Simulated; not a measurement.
# Br_Cl (0) in a 80-atom cell of ThCl4 (I4_1/amd)

Aim: the structure, spin and electronic states of Br_Cl in ThCl4 (I4_1/amd) with charge 0. The model is a cell of 80 host atoms with 1 Cl taken out and 1 Br put in.

Program: an electronic-structure code. Level of theory: plane-wave PAW DFT, PBEsol; relaxation and single points of a defect supercell. Results are calculated unless marked as measured.

## 1. Set-up

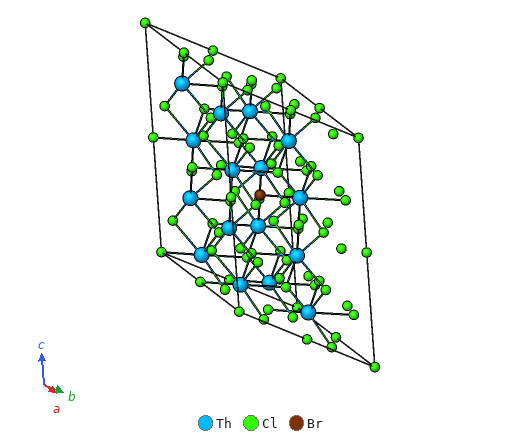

The cell as given, slightly off an axis (thorium blue, chlorine green, bromine brown). Bonds to atoms that aren't drawn are left out. Some periodic images of atoms are drawn too.

The cell holds 80 atoms: 16 Th, 63 Cl and 1 Br. Its edges and angles: a = 14.105 Å, b = 14.105 Å, c = 14.105 Å, α = 106.4°, β = 106.4°, γ = 115.8°. It derives from ThCl4 (space group I4_1/amd). Nearest the centre at fractional (0.621, 0.463, 0.657): Br53 at 0.00 Å, Th72 at 2.71 Å, Th71 at 2.89 Å, Cl59 at 3.13 Å, Cl76 at 3.16 Å, Cl55 at 3.46 Å, Cl58 at 3.46 Å, Cl54 at 3.61 Å.

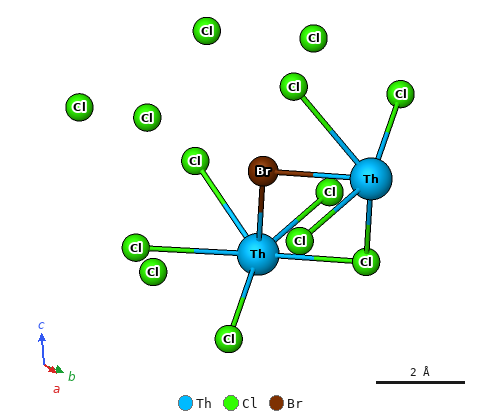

The atoms within 5 Å of the centre. Bonds to atoms that aren't drawn are left out.

As a file:

```xyz
80
Lattice="-8.4479 8.4479 7.4973 8.4479 -8.4479 7.4973 8.4479 8.4479 -7.4973" Properties=species:S:1:pos:R:3 pbc="T T T"
Th    0.0000    4.2239    1.8743
Th    0.0000    0.0000    0.0000
Cl    4.2239   -1.5671    3.2005
Cl    1.5671    0.0000    5.0748
Cl    2.6568    0.0000    0.5482
Cl    0.0000    1.5671    2.4225
Cl    4.2239    2.6568   -1.3261
Cl    5.7911    0.0000    0.5482
Cl    4.2239    1.5671    3.2005
Cl    2.6568    4.2239    1.3261
Th    4.2239    8.4479   -1.8743
Th    4.2239    4.2239   -3.7487
Cl    8.4479    2.6568   -0.5482
Cl    5.7911    4.2239    1.3261
Cl    6.8807    4.2239   -3.2005
Cl    4.2239    5.7911   -1.3261
Cl    8.4479    6.8807   -5.0748
Cl   10.0150    4.2239   -3.2005
Cl    8.4479    5.7911   -0.5482
Cl    6.8807    8.4479   -2.4225
Th    4.2239    0.0000    5.6230
Th    4.2239   -4.2239    3.7487
Cl    8.4479   -5.7911    6.9491
Cl    5.7911   -4.2239    8.8235
Cl    6.8807   -4.2239    4.2969
Cl    4.2239   -2.6568    6.1712
Cl    8.4479   -1.5671    2.4225
Cl   10.0150   -4.2239    4.2969
Cl    8.4479   -2.6568    6.9491
Cl    6.8807    0.0000    5.0748
Th    8.4479    4.2239    1.8743
Th    8.4479    0.0000    0.0000
Cl   12.6718   -1.5671    3.2005
Cl   10.0150    0.0000    5.0748
Cl   11.1046    0.0000    0.5482
Cl    8.4479    1.5671    2.4225
Cl   12.6718    2.6568   -1.3261
Cl   14.2389    0.0000    0.5482
Cl   12.6718    1.5671    3.2005
Cl   11.1046    4.2239    1.3261
Th   -4.2239    8.4479    5.6230
Th   -4.2239    4.2239    3.7487
Cl    0.0000    2.6568    6.9491
Cl   -2.6568    4.2239    8.8235
Cl   -1.5671    4.2239    4.2969
Cl   -4.2239    5.7911    6.1712
Cl    0.0000    6.8807    2.4225
Cl    1.5671    4.2239    4.2969
Cl    0.0000    5.7911    6.9491
Cl   -1.5671    8.4479    5.0748
Th    0.0000   12.6718    1.8743
Th    0.0000    8.4479    0.0000
Br    4.2239    6.8807    3.2005
Cl    1.5671    8.4479    5.0748
Cl    2.6568    8.4479    0.5482
Cl    0.0000   10.0150    2.4225
Cl    4.2239   11.1046   -1.3261
Cl    5.7911    8.4479    0.5482
Cl    4.2239   10.0150    3.2005
Cl    2.6568   12.6718    1.3261
Th    0.0000    4.2239    9.3717
Th    0.0000    0.0000    7.4973
Cl    4.2239   -1.5671   10.6978
Cl    1.5671    0.0000   12.5721
Cl    2.6568    0.0000    8.0455
Cl    0.0000    1.5671    9.9199
Cl    4.2239    2.6568    6.1712
Cl    5.7911    0.0000    8.0455
Cl    4.2239    1.5671   10.6978
Cl    2.6568    4.2239    8.8235
Th    4.2239    8.4479    5.6230
Th    4.2239    4.2239    3.7487
Cl    8.4479    2.6568    6.9491
Cl    5.7911    4.2239    8.8235
Cl    6.8807    4.2239    4.2969
Cl    4.2239    5.7911    6.1712
Cl    8.4479    6.8807    2.4225
Cl   10.0150    4.2239    4.2969
Cl    8.4479    5.7911    6.9491
Cl    6.8807    8.4479    5.0748
```

The host's dielectric constants go in as inputs: (4.05, 4.05, 3.65) for the electrons alone, (11.69, 11.69, 6.61) with the ions, from a response run on this crystal (DFPT, PBEsol) at that run's own cell.

The cell's shortest repeat is 14.1 Å.

## 2. Relaxing the atoms, PBEsol

Each atom starts 0.05 Å or so off its site in a random direction: a symmetric start keeps its symmetry, and would miss off-centre moves and Jahn–Teller distortions. Forces are taken at the zone centre alone.

File q0.relax/input.yaml:

```yaml
crystal:
  lattice:
    - [-4.22392626, 4.22392626, 3.74866518]
    - [4.22392626, -4.22392626, 3.74866518]
    - [4.22392626, 4.22392626, -3.74866518]
  atoms:
    - { symbol: Th, position: [0.75, 0.25, 0.5] }
    - { symbol: Th, position: [0.0, 0.0, 0.0] }
    - { symbol: Cl, position: [0.241373, 0.92688, 0.314493] }
    - { symbol: Cl, position: [0.67688, 0.862387, 0.185507] }
    - { symbol: Cl, position: [0.07312, 0.387613, 0.314493] }
    - { symbol: Cl, position: [0.508627, 0.32312, 0.185507] }
    - { symbol: Cl, position: [0.137613, 0.32312, 0.814493] }
    - { symbol: Cl, position: [0.07312, 0.758627, 0.685507] }
    - { symbol: Cl, position: [0.612387, 0.92688, 0.685507] }
    - { symbol: Cl, position: [0.67688, 0.491373, 0.814493] }
  supercell: [2, 2, 2]
  defects: [{ substitution: { at: 52, symbol: Br } }]
basis:
  ecutwfc: 420
  xc_grid: 2
hamiltonian:
  xc: pbesol
  pseudopotentials: { kind: paw, paw: { folder: soft_1 }, xc_functional: pbe }
kpoints:
  mp_grid: { grid: [1, 1, 1] }
scf:
  occupations: { method: fixed }
  max_iter: 100
output:
  forces: true
  charged_corrections:
    epsilon: [4.05, 4.05, 3.65]
    static_epsilon: [11.69, 11.69, 6.61]
    defect_position: [0.620686, 0.46344, 0.657247]
relax:
  f_tol: 0.02
  max_steps: 60
  random_displacement: { amplitude: 0.05, seed: 7953 }
checkpoint:
  write: "../q0.relax.run"
  compress: false
  write_wavefunctions: true
  write_every: 100000
```

Command:

```bash
$ dft run input.yaml --threads 8 --pin off --max-ram 17899MiB --backend cpu --events-out ev --progress --plain --runs-dir out
```

Numbers of over 12 decimals in the logs are rounded to 6 here.

Log:

```text
[... repeated set-up lines and file paths are left out, and long positions are rounded to six places ...]
Engine: dft, aarch64-unknown-linux-gnu
Pseudopotentials: kind: paw
Pseudopotential: Th, paw, valence charge 12, recommended cutoff 420 eV (normal), soft_1/Th.paw
Pseudopotential: Cl, paw, valence charge 7, recommended cutoff 420 eV (normal), soft_1/Cl.paw
Pseudopotential: Br, paw, valence charge 7, recommended cutoff 420 eV (normal), soft_1/Br.paw
Functional definition: PBEsol
  exchange = pbesol_x
  correlation = pbesol_c
Crystal: 80 atoms, lattice volume = 2140.224 Å³
Basis set: ecut = 420 eV, 41909 PW (Γ), exchange–correlation on 192×192×192 points (8 copies of the dense FFT grid, shifted against one another)
Bands: 400, of which v1, the nominal top of the filled ones, is band 320 counted from 1 (319 counted from 0)
Symmetry: 1 space group operations
k-points: 1
Non-local potential: Th, projectors of the file, l = 0: 3, l = 1: 2, l = 2: 2, l = 3: 3
Non-local potential: Cl, projectors of the file, l = 0: 2, l = 1: 2, l = 2: 1
Non-local potential: Br, projectors of the file, l = 0: 2, l = 1: 2, l = 2: 2
PAW form: soft (Blöchl's): semilocal exchange-correlation on the pseudo side does not see the compensation charge
PAW frozen core: Th, regenerated for the run's functional, and the local potential with it (the file was generated under x = pbe(κ = 0.804, μ = 0.219515), c = pbe(β = 0.066725))
PAW frozen core: Cl, regenerated for the run's functional, and the local potential with it (the file was generated under x = pbe(κ = 0.804, μ = 0.219515), c = pbe(β = 0.066725))
PAW frozen core: Br, regenerated for the run's functional, and the local potential with it (the file was generated under x = pbe(κ = 0.804, μ = 0.219515), c = pbe(β = 0.066725))
PAW one-centre angular grid: Th, 590 points (default); XC on 64 Gauss nodes
PAW one-centre angular grid: Cl, 110 points (default); XC on 64 Gauss nodes
PAW one-centre angular grid: Br, 110 points (default); XC on 64 Gauss nodes
Initial density: superposition of atomic densities (chi_scale 0.1, normalization cell, long waves kept (reshape's long-wave potential 0.06 eV rms))
Initial wavefunctions: pseudopotential atomic-orbital guess
Functional: x = pbesol(κ = 0.804, μ = 0.123457), c = pbesol(β = 0.046)
SCF iter   1: F=—  HF=-278779.847303 eV  |F-HF|=—  |Δ(HF+E_count)|=         —  Δρ=7.72e-2  dr2=4.19e2  ethr=3.10e-3  ⟨swp⟩=4.0  Hψ=1288  notcnv=0  defer=71
preconditioner: auto → Resta (q_TF=auto, 2.231 Å⁻¹)  ε∞=6.8  [insulator: Δε(μ)=0.646 eV  Ē_g=8.192 eV  n_scr=364 (ndim 8)  ℏωp=19.8 eV  f_vac=0.012  ε∞_Penn≈6.8]
SCF iter   2: F=—  HF=-278732.208445 eV  |F-HF|=—  |Δ(HF+E_count)|=    4.76e1  Δρ=2.67e-2  dr2=2.27e1  ethr=3.10e-3  ⟨swp⟩=8.0  Hψ=1233  notcnv=0  defer=74
SCF iter   3: F=—  HF=-278726.933310 eV  |F-HF|=—  |Δ(HF+E_count)|=    5.28e0  Δρ=1.39e-2  dr2=6.03e0  ethr=3.10e-3  ⟨swp⟩=4.0  Hψ=742  notcnv=0  defer=71
SCF iter   4: F=—  HF=-278725.829442 eV  |F-HF|=—  |Δ(HF+E_count)|=    1.10e0  Δρ=4.41e-3  dr2=1.28e0  ethr=9.42e-4  ⟨swp⟩=5.0  Hψ=847  notcnv=0  defer=68
SCF iter   5: F=—  HF=-278725.634461 eV  |F-HF|=—  |Δ(HF+E_count)|=   1.95e-1  Δρ=1.89e-3  dr2=1.90e-1  ethr=2.00e-4  ⟨swp⟩=3.0  Hψ=660  notcnv=0  defer=74
SCF iter   6: F=—  HF=-278725.612634 eV  |F-HF|=—  |Δ(HF+E_count)|=   2.18e-2  Δρ=3.35e-4  dr2=5.30e-3  ethr=2.97e-5  ⟨swp⟩=5.0  Hψ=567  notcnv=0  defer=78
SCF iter   7: F=—  HF=-278725.616493 eV  |F-HF|=—  |Δ(HF+E_count)|=   3.86e-3  Δρ=1.63e-4  dr2=1.05e-3  ethr=8.28e-7  ⟨swp⟩=4.0  Hψ=720  notcnv=0  defer=78
SCF iter   8: F=—  HF=-278725.616678 eV  |F-HF|=—  |Δ(HF+E_count)|=   1.85e-4  Δρ=4.32e-5  dr2=7.17e-5  ethr=1.63e-7  ⟨swp⟩=2.0  Hψ=678  notcnv=0  defer=78
SCF iter   9: F=-278725.616723 eV  HF=-278725.616726 eV  |F-HF|=2.77e-6  |Δ(HF+E_count)|=   4.76e-5  Δρ=1.29e-5  dr2=8.25e-6  ethr=1.56e-9  ⟨swp⟩=5.0  Hψ=1472  notcnv=0
SCF 1 converged in 9 iterations: F = -278725.616723 eV  dr2 = 8.25e-6
  greatest PAW one-centre occupation: 0.980 electrons in one spin orbital (limit 2), on the Th atom at site 10 (counted from 0), in its partial waves of l = 0
relax step   1: F+E_penalty+E_count = -278725.61672306 eV  Δ(F+E_penalty+E_count) = +0.000e0 eV  max|allowed force component| = 9.004e-1 eV/Å  Δτ_max = 0.0000 Å  (9 SCF iters, dr2 threshold 1.00e-5 eV, accepted)
[... the SCF cycles and remarks between the steps are left out from here to the last step ...]
relax step   2: F+E_penalty+E_count = -278725.87102380 eV  Δ(F+E_penalty+E_count) = -2.543e-1 eV  max|allowed force component| = 8.014e-1 eV/Å  Δτ_max = 0.1983 Å  (6 SCF iters, dr2 threshold 5.07e-5 eV, accepted)
relax step   3: F+E_penalty+E_count = -278726.21403661 eV  Δ(F+E_penalty+E_count) = -3.430e-1 eV  max|allowed force component| = 1.649e-1 eV/Å  Δτ_max = 0.1641 Å  (6 SCF iters, dr2 threshold 4.01e-5 eV, accepted)
relax step   4: F+E_penalty+E_count = -278726.26465425 eV  Δ(F+E_penalty+E_count) = -5.062e-2 eV  max|allowed force component| = 1.051e-1 eV/Å  Δτ_max = 0.0911 Å  (7 SCF iters, dr2 threshold 1.70e-6 eV, accepted)
relax step   5: F+E_penalty+E_count = -278726.27707679 eV  Δ(F+E_penalty+E_count) = -1.242e-2 eV  max|allowed force component| = 4.398e-2 eV/Å  Δτ_max = 0.0282 Å  (6 SCF iters, dr2 threshold 6.91e-7 eV, accepted)
SCF iter   1: F=—  HF=-278726.278880 eV  |F-HF|=—  |Δ(HF+E_count)|=         —  Δρ=2.80e-4  dr2=1.60e-3  ethr=5.18e-6  ⟨swp⟩=7.0  Hψ=865  notcnv=0  defer=78
SCF iter   2: F=—  HF=-278726.278654 eV  |F-HF|=—  |Δ(HF+E_count)|=   2.26e-4  Δρ=1.44e-4  dr2=3.78e-4  ethr=2.50e-7  ⟨swp⟩=4.0  Hψ=599  notcnv=0  defer=78
SCF iter   3: F=—  HF=-278726.278638 eV  |F-HF|=—  |Δ(HF+E_count)|=   1.65e-5  Δρ=2.95e-5  dr2=2.13e-5  ethr=5.90e-8  ⟨swp⟩=3.0  Hψ=803  notcnv=0  defer=68
SCF iter   4: F=—  HF=-278726.278361 eV  |F-HF|=—  |Δ(HF+E_count)|=   2.77e-4  Δρ=7.16e-6  dr2=2.14e-6  ethr=3.33e-9  ⟨swp⟩=2.0  Hψ=557  notcnv=0  defer=67
SCF iter   5: F=—  HF=-278726.278361 eV  |F-HF|=—  |Δ(HF+E_count)|=   2.32e-7  Δρ=2.55e-6  dr2=1.80e-7  ethr=3.34e-10  ⟨swp⟩=2.0  Hψ=559  notcnv=0  defer=67
SCF iter   6: F=-278726.278361 eV  HF=-278726.278361 eV  |F-HF|=6.87e-9  |Δ(HF+E_count)|=   1.58e-7  Δρ=8.05e-7  dr2=2.27e-8  ethr=1.56e-11  ⟨swp⟩=4.0  Hψ=1289  notcnv=0
SCF 6 converged in 6 iterations: F = -278726.278361 eV  dr2 = 2.27e-8
relax step   6: F+E_penalty+E_count = -278726.27836112 eV  Δ(F+E_penalty+E_count) = -1.284e-3 eV  max|allowed force component| = 6.688e-3 eV/Å  Δτ_max = 0.0170 Å  (6 SCF iters, accepted)
NSCF: frozen V_eff on 1 k-points
the band table was solved once a step of the walk had ended and its energy, with any forces and stress, was formed, with the checks that follow a solve (1829 applications of the Hamiltonian). They found nothing against the state; [...]
SCF converged after 6 iterations
Free energy (F): -278726.278361 eV
Harris-Foulkes:  -278726.278361 eV  (|F-HF|=6.87e-9)
Internal energy: -278726.278361 eV  (E = F + TS)
E sigma→0 (E₀):  -278726.278361 eV
Fermi energy:    4.235431 eV
--- Per-component energies (eV) ---
  E_band       = -2457.962582
  E_kinetic    = 13302.883647
  E_local      = -24470.019656  (includes V_loc(G=0)·N_el)
  E_nonlocal   = 4458.076952
  E_hartree    = 7756.232309
  E_xc         = -16391.921559
  E_vxc        = -10276.659179  (∫ρ·V_xc dr)
  E_paw        = -229458.180643  (= ΣΔE_a)
  E_vpaw       = -984.715845  (= ΣTr[D̂ρ^β])
  E_aug_tail   = 0.006934  (compensation charges beyond the density's cutoff)
  E_ewald      = -33930.583553
  E_core_change = 7.227208  (= ΣΔE_core)
  E_smearing   = -0.000000  (= −TS)
  E_closure    = -0.000000  (closes the sum)
  Σ components = -278726.278361   (vs F -278726.278361, Δ=0.00e0)
--- Forces (eV/Å), atoms counted from 1 ---
  atom   1  Th     0.00178875     0.00404966     0.00063253
  atom   2  Th     0.00296036     0.00186248     0.00328052
  [... 7 atoms left out ...]
  atom  10  Cl    -0.00084568    -0.00134057     0.00011916
  [... 42 atoms left out ...]
  atom  53  Br    -0.00094159     0.00103575    -0.00087065
  atom  54  Cl     0.00016008     0.00001056     0.00088037
  atom  55  Cl     0.00120540    -0.00067865    -0.00145544
  [... 2 atoms left out ...]
  atom  58  Cl    -0.00078214    -0.00094129    -0.00111546
  atom  59  Cl     0.00072781     0.00081966    -0.00030171
  [... 11 atoms left out ...]
  atom  71  Th    -0.00239719     0.00334702     0.00260421
  atom  72  Th     0.00004331     0.00267243    -0.00157417
  [... 3 atoms left out ...]
  atom  76  Cl     0.00020397    -0.00104603     0.00092314
  [... 3 atoms left out ...]
  atom  80  Cl    -0.00061181     0.00093442    -0.00134257
  max |Σ_I F_I| component: 2.71e-5 eV/Å
--- Band table (eV) ---
  k-point 0: bands = ["-33.8432", "-33.8397", "-33.8390", "-33.8381", [... 392 left out ...] "8.4031", "8.4252", "8.4300", "8.4351"]
--- Relaxed structure (6 steps of the walk, 6 accepted, 0 SCFs on fresh bases) ---
  F+E_penalty+E_count = -278726.27836112 eV   max|allowed force component| = 6.688e-3 eV/Å
  atoms:
    - { symbol: Th, position: [0.374885, 0.125224, 0.249764] }
    - { symbol: Th, position: [8.345830761392531e-5, 5.202394078462647e-6, -0.000244] }
    [... 7 atoms left out ...]
    - { symbol: Cl, position: [0.333143, 0.245321, 0.401595] }
    [... 42 atoms left out ...]
    - { symbol: Br, position: [0.612055, 0.455307, 0.659520] }
    - { symbol: Cl, position: [0.840705, 0.431953, 0.594139] }
    - { symbol: Cl, position: [0.540452, 0.192071, 0.662178] }
    [... 2 atoms left out ...]
    - { symbol: Cl, position: [0.542671, 0.377483, 0.850257] }
    - { symbol: Cl, position: [0.808466, 0.463010, 0.842302] }
    [... 11 atoms left out ...]
    - { symbol: Th, position: [0.877035, 0.626668, 0.749963] }
    - { symbol: Th, position: [0.496154, 0.500396, 0.495362] }
    [... 3 atoms left out ...]
    - { symbol: Cl, position: [0.751837, 0.658775, 0.591255] }
    [... 3 atoms left out ...]
    - { symbol: Cl, position: [0.842060, 0.746239, 0.909637] }
```

The job ended after 49 s (8 threads of Arm Neoverse V2, shared host; peak memory 2.8 GiB; 6 min of CPU time).

The steps of the relaxation:

| step | energy less that of the first step (eV) | largest force component (eV/Å) |
| --- | --- | --- |
| 1 | 0.0000 | 0.9004 |
| 2 | -0.2543 | 0.8014 |
| 3 | -0.5973 | 0.1649 |
| 4 | -0.6479 | 0.1051 |
| 5 | -0.6604 | 0.0440 |
| 6 | -0.6616 | 0.0067 |

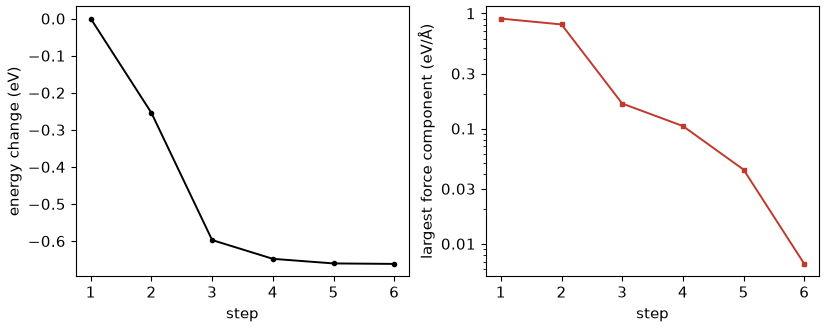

Energy and largest force along the relaxation.

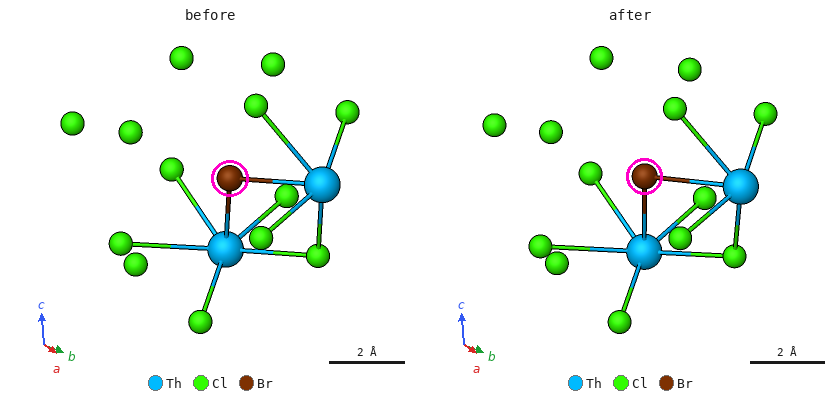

Before and after: the atoms that start within 5 Å of the centre. Br53, which moves most, is ringed if it is among them. Bonds to atoms that aren't drawn are left out.

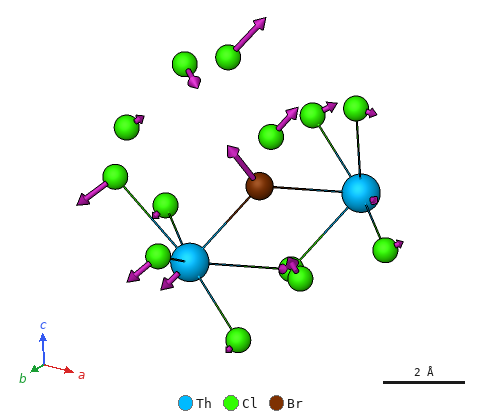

Displacements in the relaxation from the typed sites near the centre, exaggerated, the mean shift taken out; the longest in the cell stands for 0.15 Å. Bonds to atoms that aren't drawn are left out.

The atoms that moved most (Å, from the sites as typed, ahead of the random displacement, the mean shift of all atoms taken out):

| atom | dx | dy | dz | length |
| --- | --- | --- | --- | --- |
| Br53 | 0.027 | 0.016 | -0.143 | 0.146 |
| Cl58 | 0.000 | 0.132 | -0.024 | 0.134 |
| Cl14 | 0.005 | -0.110 | -0.001 | 0.110 |
| Cl55 | -0.002 | 0.091 | -0.021 | 0.093 |
| Cl10 | -0.002 | -0.088 | 0.000 | 0.088 |
| Cl77 | -0.086 | 0.001 | -0.005 | 0.086 |
| Th72 | 0.001 | -0.074 | 0.009 | 0.074 |
| Cl47 | 0.067 | 0.000 | -0.002 | 0.067 |

The largest force component ends at 0.0067 eV/Å, within the tolerance of 0.02 eV/Å. The energy fell by 0.66 eV, counted from the randomly displaced start.

Neighbours of Br53 at the end:

| atom | distance (Å) |
| --- | --- |
| Th72 | 2.835 |
| Th71 | 3.024 |
| Cl59 | 3.143 |
| Cl76 | 3.281 |
| Cl58 | 3.409 |
| Cl55 | 3.412 |
| Cl14 | 3.624 |
| Cl10 | 3.629 |
| Cl80 | 3.685 |

[end of part 1 of 2]

[Logs are printed without paths, hosts, clocks, repeated set-up lines and the standing remarks that a program may print on its own settings, such as how far it seeks lower states.]

[Hosts, paths, dates, database ids (printed as entryN), source tags and the programs' standing remarks are cut or masked in the printed files.]

[A defect's name tells the site on which it was built; relaxed atoms can leave that site.]

[For some hosts the program warned that the k-mesh of the response run may be too coarse for force constants and the static dielectric constant; such warnings are not shown here.]
